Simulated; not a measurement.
**CH2ClF: from a rough start to a minimum**

What shape does CH2ClF take? The plan is to relax it, then compute its harmonic vibrations to see whether it is a minimum and to get the zero-point energy and entropy.

Method: RKS PBE0-D4/def2-TZVP; program: unnamed code, Gaussian basis.

Levels to be run: relaxation at PBE-D4/def2-SVP; relaxation at PBE0-D4/def2-TZVP; harmonic vibrations at the same level.

1 further run of the same task is left out (set aside as unsound or not needed).

**What was measured.**

NIST CCCBDB Release 22 (SRD 101), experimental dipoles reports, for the gas of CH2ClF: dipole moment 1.82 D.

CRC Handbook of Chemistry and Physics reports, for the gas of CH2ClF at 298.15 K: entropy 264.4 J/mol/K.

How close the calculation comes is told below.

### Step 1. Where the work starts

5 atoms, charge 0, spin multiplicity 1.

Atoms are counted from 1 here; the program's logs count them from 0.

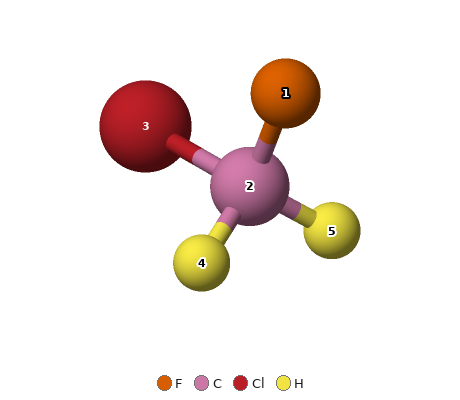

As it starts; fluorine orange, carbon pink, chlorine red, hydrogen yellow; atoms are numbered from 1 in the order of the file.

The start is a force-field geometry with small random shifts, so a cheaper pass at PBE-D4/def2-SVP comes first.

### Step 2. Geometry optimisation, PBE-D4/def2-SVP (cheap first pass)

in.yaml reads:

```yaml
crystal:
  periodic: [false, false, false]
  atoms:
    - {symbol: F, position_ang: [-0.953600, 0.511900, 0.730400]}
    - {symbol: C, position_ang: [0.071300, 0.071700, 0.048200]}
    - {symbol: Cl, position_ang: [-0.456000, -1.247500, -1.020200]}
    - {symbol: H, position_ang: [0.880200, -0.280900, 0.769900]}
    - {symbol: H, position_ang: [0.508100, 0.871200, -0.569800]}
basis:
  gaussian: {orbitals: def2-SVP}
hamiltonian: {xc: pbe, dispersion: d4}
relax: {f_tol: 0.03, max_steps: 200}
```

Run with:

```bash
$ dft run in.yaml --threads 4 --pin off --events-out ev --progress --plain --max-ram 10444MiB
```

The log of the run, cut to the lines that bear on the results:

```text
Functional definition: PBE
  name "PBE"
  cite "Perdew, Burke & Ernzerhof, Phys. Rev. Lett. 77, 3865 (1996) doi:10.1103/PhysRevLett.77.3865"
  parent pbe
[...]
617 factors; their error is unknown
[...]
mean field -16292.70344873 eV, -598.7458081499 hartree, gradient 2.6e-5 eV, S^2 0.000000; 0 other end points of the search recorded, 0 dependent functions left out
[...]
reference -16292.70346862 eV, -598.7458088806 hartree; 17, 17 occupied and 39, 39 virtual orbitals, 617 factors
relax step   1: F+E_penalty+E_count = -16292.76370279 eV  Δ(F+E_penalty+E_count) = +0.000e0 eV  max|allowed force component| = 2.011e0 eV/Å  Δτ_max = 0.0000 Å  (24 SCF iters, accepted)
[...]
relax step   3: F+E_penalty+E_count = -16292.85815050 eV  Δ(F+E_penalty+E_count) = -1.473e-2 eV  max|allowed force component| = 1.407e-1 eV/Å  Δτ_max = 0.0179 Å  (27 SCF iters, accepted)
[...]
relax step   4: F+E_penalty+E_count = -16292.85867550 eV  Δ(F+E_penalty+E_count) = -5.250e-4 eV  max|allowed force component| = 1.625e-2 eV/Å  Δτ_max = 0.0048 Å  (28 SCF iters, accepted)
617 factors; their error is unknown
mean field -16292.79876449 eV, -598.7493109395 hartree, gradient 8.3e-6 eV, S^2 0.000000; 1 other end points of the search recorded, 0 dependent functions left out
[...]
reference -16292.79878478 eV, -598.7493116850 hartree; 17, 17 occupied and 39, 39 virtual orbitals, 617 factors
Total energy: -16292.85869579 eV, -598.7515133740 hartree
Atom 0 at    -0.970646     0.554541     0.768592 Å, force     0.010824     0.004388     0.002338 eV/Å
Atom 1 at     0.083908     0.079448     0.056813 Å, force    -0.014203    -0.009039    -0.007963 eV/Å
Atom 2 at    -0.413905    -1.266355    -1.022694 Å, force     0.012072     0.009693     0.006265 eV/Å
Atom 3 at     0.855194    -0.323237     0.746406 Å, force    -0.008785     0.011213    -0.015558 eV/Å
Atom 4 at     0.495448     0.882003    -0.590617 Å, force     0.000091    -0.016255     0.014918 eV/Å
Dipole moment:     0.320323     0.141045     0.041048 e Å
```

Wall time 1.6 s (4 threads of Arm Neoverse V2, shared host).

The steps of the relaxation:

| step | energy from step 1 (eV) | largest force component (eV/Å) |
| --- | --- | --- |
| 1 | 0.0000 | 2.0107 |
| 2 | -0.0797 | 1.0228 |
| 3 | -0.0944 | 0.1407 |
| 4 | -0.0950 | 0.0163 |

Distances of close pairs at the start and the end, largest changes first:

| bond | before (Å) | after (Å) | change (Å) |
| --- | --- | --- | --- |
| F1–C2 | 1.308 | 1.358 | +0.051 |
| C2–H4 | 1.140 | 1.110 | -0.030 |
| C2–Cl3 | 1.778 | 1.796 | +0.018 |
| C2–H5 | 1.101 | 1.110 | +0.009 |

### Step 3. Relaxation at PBE0-D4/def2-TZVP

in.yaml reads:

```yaml
crystal:
  periodic: [false, false, false]
  atoms:
    - {symbol: F, position_ang: [-0.970646, 0.554541, 0.768592]}
    - {symbol: C, position_ang: [0.083908, 0.079448, 0.056813]}
    - {symbol: Cl, position_ang: [-0.413905, -1.266355, -1.022694]}
    - {symbol: H, position_ang: [0.855194, -0.323237, 0.746406]}
    - {symbol: H, position_ang: [0.495448, 0.882003, -0.590617]}
basis:
  gaussian: {orbitals: def2-TZVP}
hamiltonian: {xc: pbe0, dispersion: d4}
relax: {f_tol: 0.005, max_steps: 150}
```

Launched as before.

The log of the run, cut to the lines that bear on the results:

```text
Functional definition: PBE0
  name "PBE0"
  cite "Adamo & Barone, J. Chem. Phys. 110, 6158 (1999) doi:10.1063/1.478522"
  cite "Perdew, Burke & Ernzerhof, Phys. Rev. Lett. 77, 3865 (1996) doi:10.1103/PhysRevLett.77.3865"
  parent pbe
[...]
692 factors; their error is unknown
[...]
mean field -16302.93012390 eV, -599.1216315303 hartree, gradient 7.4e-5 eV, S^2 0.000000; 0 other end points of the search recorded, 0 dependent functions left out
[...]
reference -16302.93014373 eV, -599.1216322591 hartree; 17, 17 occupied and 94, 94 virtual orbitals, 692 factors
relax step   1: F+E_penalty+E_count = -16302.97921989 eV  Δ(F+E_penalty+E_count) = +0.000e0 eV  max|allowed force component| = 5.415e-1 eV/Å  Δτ_max = 0.0000 Å  (24 SCF iters, accepted)
[...]
692 factors; their error is unknown
mean field -16302.95653878 eV, -599.1226022595 hartree, gradient 1.5e-5 eV, S^2 0.000000; 1 other end points of the search recorded, 0 dependent functions left out
[...]
reference -16302.95655847 eV, -599.1226029829 hartree; 17, 17 occupied and 94, 94 virtual orbitals, 692 factors
Total energy: -16303.00572407 eV, -599.1244097852 hartree
Atom 0 at    -0.961009     0.545405     0.757837 Å, force     0.001511     0.000578     0.000118 eV/Å
Atom 1 at     0.093432     0.074628     0.049805 Å, force    -0.000218     0.000163     0.000197 eV/Å
Atom 2 at    -0.411882    -1.247859    -1.006489 Å, force    -0.000023    -0.001409    -0.001264 eV/Å
Atom 3 at     0.841965    -0.316888     0.737580 Å, force    -0.000773     0.000797    -0.000037 eV/Å
Atom 4 at     0.487493     0.871114    -0.580232 Å, force    -0.000496    -0.000129     0.000986 eV/Å
Dipole moment:     0.346701     0.134172     0.027698 e Å
```

Run time: 4 s. Hardware: 4 threads of Arm Neoverse V2, shared host.

Relaxation path: (the energy doesn't fall at every step)

| step | energy from step 1 (eV) | largest force component (eV/Å) |
| --- | --- | --- |
| 1 | 0.0000 | 0.5415 |
| 2 | -0.0227 | 0.2231 |
| 3 | -0.0214 | 0.3956 |
| 4 | -0.0265 | 0.0097 |
| 5 | -0.0265 | 0.0015 |

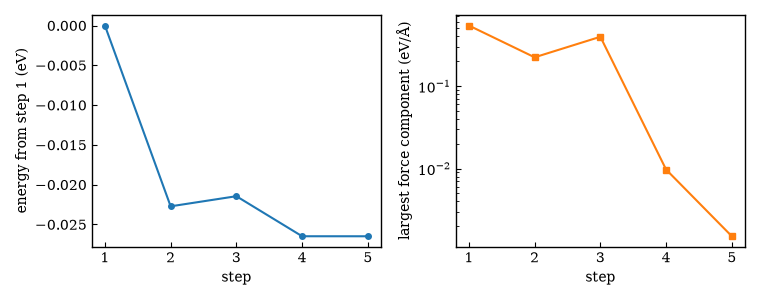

Energy and force, step by step.

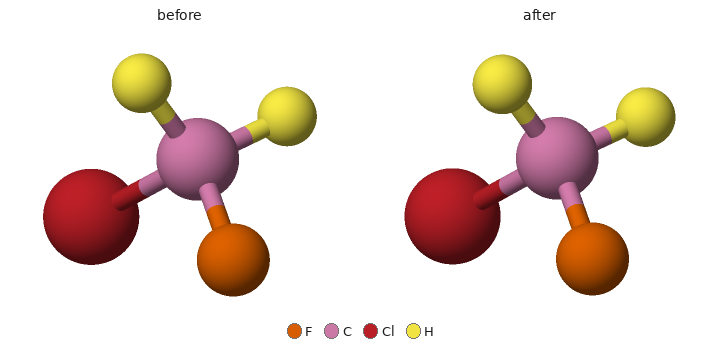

The geometry before (left) and after (right).

Close pairs (by a distance rule), those that changed most:

| bond | before (Å) | after (Å) | change (Å) |
| --- | --- | --- | --- |
| C2–Cl3 | 1.796 | 1.766 | -0.029 |
| C2–H5 | 1.110 | 1.089 | -0.021 |
| C2–H4 | 1.110 | 1.089 | -0.021 |
| F1–C2 | 1.358 | 1.355 | -0.004 |

Mulliken charges of the relaxed molecule (report file):

| atom | value (e) |
| --- | --- |
| F1 | -0.19 |
| C2 | 0.03 |
| Cl3 | -0.12 |
| H4 | 0.13 |
| H5 | 0.13 |

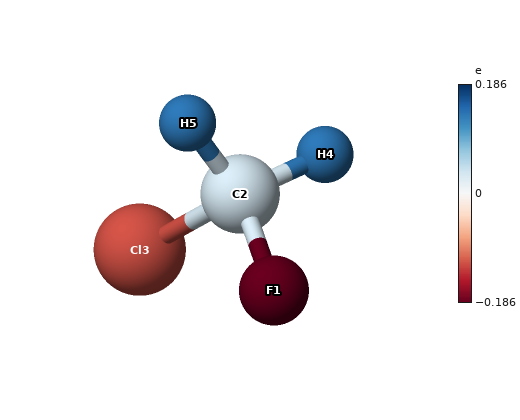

Mulliken charges of the relaxed molecule (report file), as colours on the atoms.

### Step 4. Force constants and modes

in.yaml reads:

```yaml
crystal:
  periodic: [false, false, false]
  atoms:
    - {symbol: F, position_ang: [-0.961009, 0.545405, 0.757837]}
    - {symbol: C, position_ang: [0.093432, 0.074628, 0.049805]}
    - {symbol: Cl, position_ang: [-0.411882, -1.247859, -1.006489]}
    - {symbol: H, position_ang: [0.841965, -0.316888, 0.737580]}
    - {symbol: H, position_ang: [0.487493, 0.871114, -0.580232]}
basis:
  gaussian: {orbitals: def2-TZVP}
hamiltonian: {xc: pbe0, dispersion: d4}
phonons: {temperatures: {t_min: 298.15, t_max: 900, t_step: 200}}
```

The command is unchanged.

The log of the run, cut to the lines that bear on the results:

```text
Functional definition: PBE0
  name "PBE0"
  cite "Adamo & Barone, J. Chem. Phys. 110, 6158 (1999) doi:10.1063/1.478522"
  cite "Perdew, Burke & Ernzerhof, Phys. Rev. Lett. 77, 3865 (1996) doi:10.1103/PhysRevLett.77.3865"
  parent pbe
[...]
692 factors; their error is unknown
[...]
mean field -16302.95653876 eV, -599.1226022585 hartree, gradient 7.2e-5 eV, S^2 0.000000; 0 other end points of the search recorded, 0 dependent functions left out
[...]
reference -16302.95655844 eV, -599.1226029820 hartree; 17, 17 occupied and 94, 94 virtual orbitals, 692 factors
[...]
692 factors; their error is unknown
[...]
mean field -16302.95649229 eV, -599.1226005509 hartree, gradient 1.2e-6 eV, S^2 0.000000; 0 other end points of the search recorded, 0 dependent functions left out
[...]
reference -16302.95651197 eV, -599.1226012742 hartree; 17, 17 occupied and 94, 94 virtual orbitals, 692 factors
[...]
692 factors; their error is unknown
mean field -16302.95648536 eV, -599.1226002963 hartree, gradient 1.2e-6 eV, S^2 0.000000; 0 other end points of the search recorded, 0 dependent functions left out
[...]
reference -16302.95650505 eV, -599.1226010197 hartree; 17, 17 occupied and 94, 94 virtual orbitals, 692 factors
Total energy: -16303.00572404 eV, -599.1244097843 hartree
Atom 0 at    -0.961009     0.545405     0.757837 Å, force     0.001522     0.000580     0.000114 eV/Å
Atom 1 at     0.093432     0.074628     0.049805 Å, force    -0.000237     0.000141     0.000191 eV/Å
Atom 2 at    -0.411882    -1.247859    -1.006489 Å, force    -0.000017    -0.001398    -0.001256 eV/Å
Atom 3 at     0.841965    -0.316888     0.737580 Å, force    -0.000771     0.000797    -0.000033 eV/Å
Atom 4 at     0.487493     0.871114    -0.580232 Å, force    -0.000497    -0.000120     0.000984 eV/Å
Dipole moment:     0.346702     0.134173     0.027699 e Å
Vibrations: 388.46 769.70 1010.54 1112.01 1258.92 1374.57 1498.94 3095.14 3170.80 cm⁻¹, zero-point energy 0.847995 eV
```

Wall time 9.5 s (4 threads of Arm Neoverse V2, shared host).

Motions are named by where the mode's potential energy lies. The modes, unscaled (a negative number is an imaginary wavenumber):

| mode | cm⁻¹ | motion |
| --- | --- | --- |
| 1 | 388 | bend |
| 2 | 770 | C–Cl stretch |
| 3 | 1011 | bend |
| 4 | 1112 | C–F stretch |
| 5 | 1259 | bend |
| 6 | 1375 | bend |
| 7 | 1499 | bend |
| 8 | 3095 | C–H stretch |
| 9 | 3171 | C–H stretch |

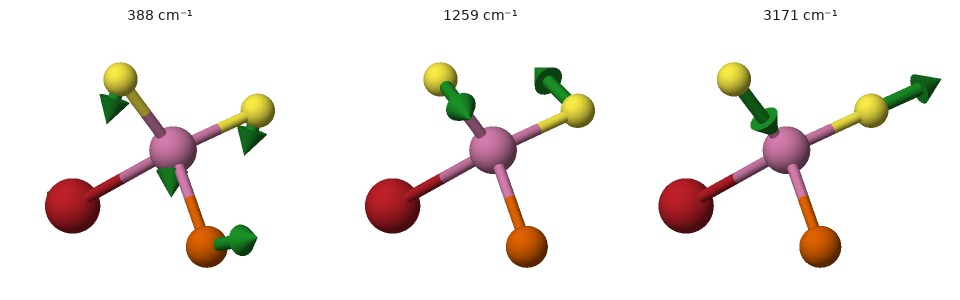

Displacements of 3 modes, as arrows.

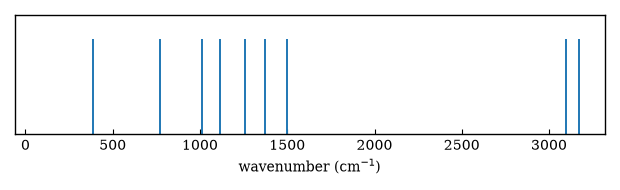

The harmonic wavenumbers as sticks (no intensities were computed).

Ideal gas, rigid rotor and harmonic oscillator at 298.15 K and 1 bar, with symmetry number 1:

| term | value |
| --- | --- |
| zero-point energy | 19.6 kcal/mol |
| H(298) − E | 22.2 kcal/mol |
| entropy, translation | 161.6 J/(mol K) |
| entropy, rotation | 96.5 J/(mol K) |
| entropy, vibration | 6.1 J/(mol K) |
| entropy, total | 264.2 J/(mol K) |

### Step 5. What came out

```
                  quantity            value
               point group               Cs
                     steps            4 + 5
shift from the start (rms)          0.042 Å
              total energy   -16303.0057 eV
           dispersion term          -49 meV
             dipole moment           1.79 D
lowest, highest wavenumber   388, 3171 cm⁻¹
         zero-point energy    19.6 kcal/mol
       entropy at 298.15 K  264.2 J/(mol K)
```

The atoms moved 0.04 Å (rms) from the start; the bond that changed most is C2–H4, from 1.140 to 1.089 Å. All wavenumbers are real, so the end point is a minimum. The stiffest mode, 3171 cm⁻¹, is a C–H stretch. Harmonic hybrid wavenumbers usually lie a few per cent above measured fundamentals. The largest Mulliken charge, -0.19 e, sits on F1.

Measured value: 1.82 D (NIST CCCBDB Release 22 (SRD 101), experimental dipoles); the calculated dipole, 1.79 D, differs by -0.03 D.

Measured value: 264.4 J/mol/K (298.15 K; CRC Handbook of Chemistry and Physics); the calculated entropy at 298.15 K, 264.15 J/mol/K, differs by -0.25 J/mol/K.
